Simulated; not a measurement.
**Energy of PbSe along an even scaling of the cell**

System: PbSe (Fm-3m, 2 atoms in the cell).
Method: DFT, r2SCAN, PAW with the program's default frozen-core files, scalar-relativistic; harmonic phonons by finite displacements, no spin polarisation.

The 7 runs differ only in the geometry, by an even scaling of the cell at fixed fractional positions. The structure derives from an entry of the Crystallography Open Database.

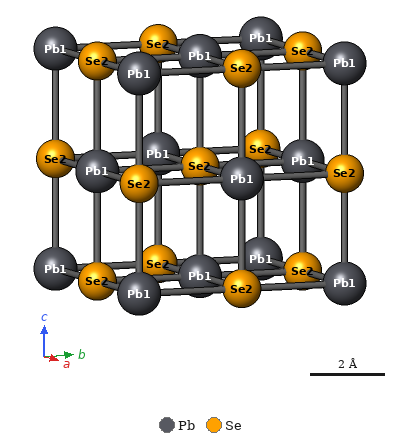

Figure 1. The structure of run 4 (ball-and-stick view of the cell 4 times as large as that of the calculation, set on its symmetry axes, seen slightly off an axis; atoms are numbered from 1 in the order of the input).

**Input of run 4**
```yaml
crystal:
  lattice:
    - [3.02039460823, 3.02039460823, 0.0]
    - [-3.02039460823, 3.02039460823, 0.0]
    - [0.0, 3.02039460823, 3.02039460823]
  atoms:
    - { symbol: Pb, position: [0.0, 0.0, 0.0] }
    - { symbol: Se, position: [0.5, 0.5, 0.0] }
kpoints:
  mp_grid: { grid: [6, 6, 6] }
scf:
  occupations: { method: fixed }
hamiltonian:
  xc: r2scan
  pseudopotentials: { kind: paw }
phonons:
  supercell: [1, 1, 1]
```

Command:
```bash
dft run input.yaml --threads 1 --pin off --max-ram 3072MiB --backend cpu --events-out ev --progress --plain --runs-dir out
```

Run 2 differs from it as follows:
```diff
-    - [3.02039460823, 3.02039460823, 0.0]
-    - [-3.02039460823, 3.02039460823, 0.0]
-    - [0.0, 3.02039460823, 3.02039460823]
+    - [2.94540043409, 2.94540043409, 0.0]
+    - [-2.94540043409, 2.94540043409, 0.0]
+    - [0.0, 2.94540043409, 2.94540043409]
```

**Results, with one run withheld**

```csv
run,volume per atom (Å³),"free energy per atom, from the lowest run given (meV)",gap on the mesh (eV)
1,24.179,212.84,0.18
2,25.552,?,?
3,26.468,59.03,0.26
4,27.554,22.27,0.43
5,28.421,6.24,0.54
6,29.492,0.00,0.67
7,30.771,8.69,0.80
```

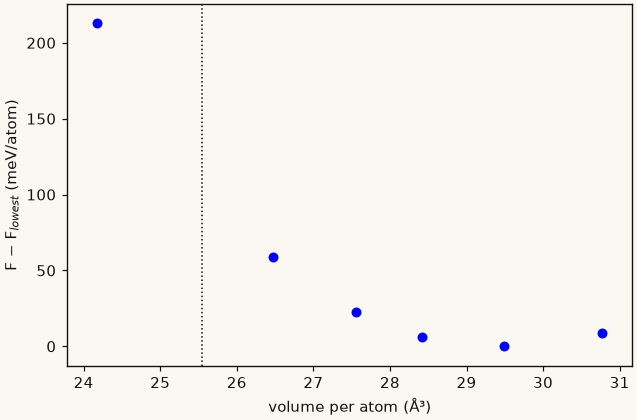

Figure 2. Free energy per atom of the runs given; the dotted line marks run 2.

Fit the runs given and predict run 2.

A cubic polynomial in V^(−2/3) (the Birch–Murnaghan form), fitted to the 6 runs given, misses them by at most 0.10 meV per atom. With x = V^(−2/3) − 0.10930 Å⁻², it reads F = 19.495 + 8759.9 x + 9.776e+05 x² − 3.6914e+05 x³ (meV per atom). At run 2 it gives 106.56 meV per atom, and the run itself gives 107.26. The fit has its minimum at 29.462 Å³ per atom, where V d²F/dV² gives 52.2 GPa: the bulk modulus at this level, since symmetry fixes the shape and the positions. So low a polynomial doesn't follow these energies more closely. The gap on the mesh lies between 0.10 eV (run 2) and 0.80 eV (run 7); run 2 has 0.10 eV. These are gaps of this functional on this mesh, which can miss the band edges; they aren't the measured gap.

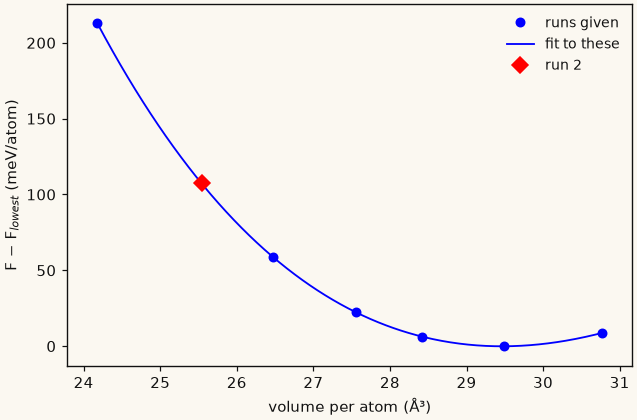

Figure 3. The fit and the withheld run.

**Output, shortened to warnings, some set-up lines, iterations and results (run 2)**
```
Basis set: ecut = 500 eV, 1291 PW (Γ), exchange–correlation on 160×160×160 points (125 copies of the dense FFT grid, shifted against one another)
Symmetry: 48 space group operations
k-points: 16 of 216
Initial density: superposition of atomic densities (neutral atoms: chi_scale 0, normalization atom), corrected by the library's trained network
[...]
SCF iter   1: F=—  HF=-17400.110100 eV  |F-HF|=—  |Δ(HF+E_count)|=         —  Δρ=6.23e-3  dr2=1.90e-2  dr2_τ=4.04e-3  ethr=1.77e-3  ⟨swp⟩=4.9  Hψ=1263  notcnv=0  defer=26
SCF iter   2: F=—  HF=-17400.120177 eV  |F-HF|=—  |Δ(HF+E_count)|=   1.01e-2  Δρ=1.67e-3  dr2=1.01e-3  dr2_τ=1.59e-4  ethr=6.34e-5  ⟨swp⟩=2.4  Hψ=714  notcnv=0  defer=26
SCF iter   3: F=—  HF=-17400.120394 eV  |F-HF|=—  |Δ(HF+E_count)|=   2.17e-4  Δρ=5.81e-4  dr2=1.39e-4  dr2_τ=4.21e-6  ethr=3.35e-6  ⟨swp⟩=2.6  Hψ=578  notcnv=0  defer=26
SCF iter   4: F=—  HF=-17400.120431 eV  |F-HF|=—  |Δ(HF+E_count)|=   3.76e-5  Δρ=1.85e-4  dr2=1.70e-5  dr2_τ=1.24e-6  ethr=4.62e-7  ⟨swp⟩=2.0  Hψ=412  notcnv=0  defer=26
SCF iter   5: F=—  HF=-17400.120432 eV  |F-HF|=—  |Δ(HF+E_count)|=   5.26e-7  Δρ=5.53e-5  dr2=1.36e-6  dr2_τ=5.80e-8  ethr=5.68e-8  ⟨swp⟩=2.7  Hψ=520  notcnv=0  defer=6
[... 94 lines ...]
SCF iter   2: F=—  HF=-17400.120433 eV  |F-HF|=—  |Δ(HF+E_count)|=   2.24e-7  Δρ=3.07e-6  dr2=3.22e-9  dr2_τ=1.76e-10  ethr=1.54e-10  ⟨swp⟩=2.2  Hψ=973  notcnv=0  defer=47
SCF iter   3: F=—  HF=-17400.120433 eV  |F-HF|=—  |Δ(HF+E_count)|=   1.64e-9  Δρ=1.36e-6  dr2=4.74e-10  dr2_τ=3.82e-11  ethr=1.07e-11  ⟨swp⟩=2.0  Hψ=862  notcnv=0  defer=47
SCF iter   4: F=—  HF=-17400.120433 eV  |F-HF|=—  |Δ(HF+E_count)|=  5.53e-10  Δρ=4.65e-7  dr2=6.30e-11  dr2_τ=4.52e-12  ethr=1.58e-12  ⟨swp⟩=2.0  Hψ=857  notcnv=0  defer=47
SCF iter   5: F=-17400.120433 eV  HF=-17400.120433 eV  |F-HF|=3.64e-12  |Δ(HF+E_count)|=  7.28e-11  Δρ=5.16e-8  dr2=9.76e-13  dr2_τ=6.59e-14  ethr=1.00e-12  ⟨swp⟩=4.4  …
SCF 16 converged in 5 iterations: F = -17400.120433 eV  dr2 = 9.76e-13
the harmonic batch's force constants are those of 0.00125 Å and are borne out by those of 0.000625 Å (scf.occupations.method, Limitations); of what is allowed (1 % of a squared frequency or a pattern's product, and what the solves leave) the two part by 0.04
SCF converged after 2 iterations
Free energy (F): -17400.120433 eV
Harris-Foulkes:  -17400.120433 eV  (|F-HF|=3.64e-12)
Internal energy: -17400.120433 eV  (E = F + TS)
E sigma→0 (E₀):  -17400.120433 eV
Fermi energy:    11.073194 eV
--- Per-component energies (eV) ---
  E_band       = -399.822508
  E_kinetic    = 409.983249
  E_local      = -3344.490774  (includes V_loc(G=0)·N_el)
  E_nonlocal   = -244.760310
  E_hartree    = 1575.023182
  E_xc         = -309.314362
  E_vxc        = -254.204195  (∫ρ·V_xc dr)
  E_paw        = -12356.210633  (= ΣΔE_a)
  E_vpaw       = -132.076604  (= ΣTr[D̂ρ^β])
  E_aug_tail   = -0.000196  (compensation charges beyond the density's cutoff)
  E_vtau       = 15.679956  (kinetic-family band-sum trace: ∫τ·v_τ [+ j·A + Jᵃ·Aᵃ] dr)
  E_ewald      = -3129.551321
  E_core_change = -0.799268  (= ΣΔE_core)
  E_smearing   = -0.000000  (= −TS)
  E_closure    = 0.000000  (closes the sum)
  Σ components = -17400.120433   (vs F -17400.120433, Δ=0.00e0)
--- Forces (eV/Å), atoms counted from 1 ---
  atom   1  Pb    -0.00000000     0.00000000     0.00000000
  atom   2  Se     0.00000000     0.00000000     0.00000000
  max |Σ_I F_I| component: 9.20e-31 eV/Å
--- Phonons: 2 displaced members + reference (amplitude 0.00125 Å, Σ member SCF iterations 12) ---
  symmetry images taken by strict's conditions (phonons.symmetry_images: auto; settled by no image being taken that strict refuses)
  ASR residual: 2.501e-4 → 0.000e0 eV/Å²; symmetrization residual: 2.531e-4 eV/Å²
  largest component of a force at the reference: 1.1e-30 eV/Å
  ASR residual per site (eV/Å²): 2.50e-4 2.33e-4
  Γ frequencies (cm⁻¹): 0.00 0.00 0.00 31.55 31.55 31.55
  density of states and harmonic sums: on the 18×18×21 q-mesh, interpolated from the force constants of a 1×1×1 supercell (no non-analytic term)
  largest difference from the sums on the solved wave vectors: F 1.04e0 eV, S 1.30e-3 and C_V 2.58e-4 eV/K
  zero-point energy: 0.007882 eV/cell   skipped modes (ω ≤ 0): 3   left out of the sums: 7.35e-5 of the cell's modes: C_V's classical limit lies that fraction below 3 k_B per atom; for a crystal, a wire or a layer, F and S can be off by more, and a phonons.interpolated_qmesh denser along its …
```

Notes: Spin–orbit coupling is left out, which matters for Pb.

Timing: 7 timed runs behind this (r2SCAN phonon) needed 9.3 to 42 s of wall time each (median 12 s), on one thread of Intel Xeon 6975P-C (Granite Rapids). The hosts were shared with other jobs. The program was a development build.
